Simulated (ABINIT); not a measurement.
# Bands of Sr₃AsN along high-symmetry lines

Sr₃AsN (space group Pm3̄m, No. 221); a = 5.096 Å. The plot shows bands calculated in ABINIT with the PBEsol functional (a plane-wave cutoff of 1197 eV). Dots are the computed points. Zero is the top of the valence band.

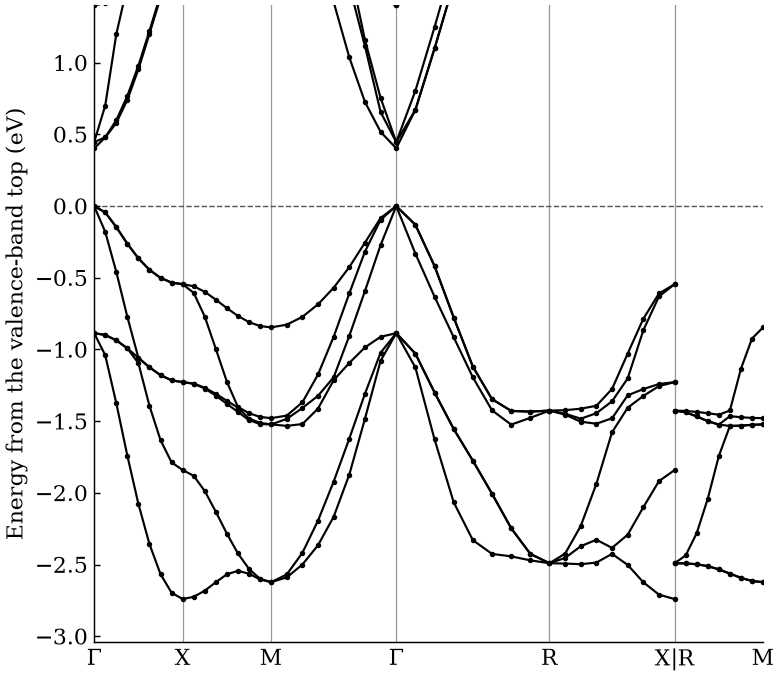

**Where on the path does the valence band peak?** At Γ.

**Where does the lowest empty state lie?** At Γ.

**Is the gap on this path direct, and how large is it?** Direct, 0.40 eV.

PBEsol as a rule gives too small a gap, so the measured one is probably larger. The run leaves out spin–orbit coupling, which splits some of these bands by up to a few tenths of an eV. The structure is taken as given: this run doesn't tell whether it is the form that the compound takes at room conditions.

Wall times in the study that this comes from, which may hold more runs than are used here (ABINIT, PBEsol, Sr3AsN, 5 atoms, cutoff 44 Ha), all on 4 MPI ranks of AMD EPYC 7R32 (Zen 2), shared host:

| run | k-mesh | wall time |
| --- | --- | --- |
| SCF | 4×4×4 | 74 s |
| bands | – | 2.1 min |

Each time is that of one step. Some steps read the files of earlier runs, which need not all be listed here.
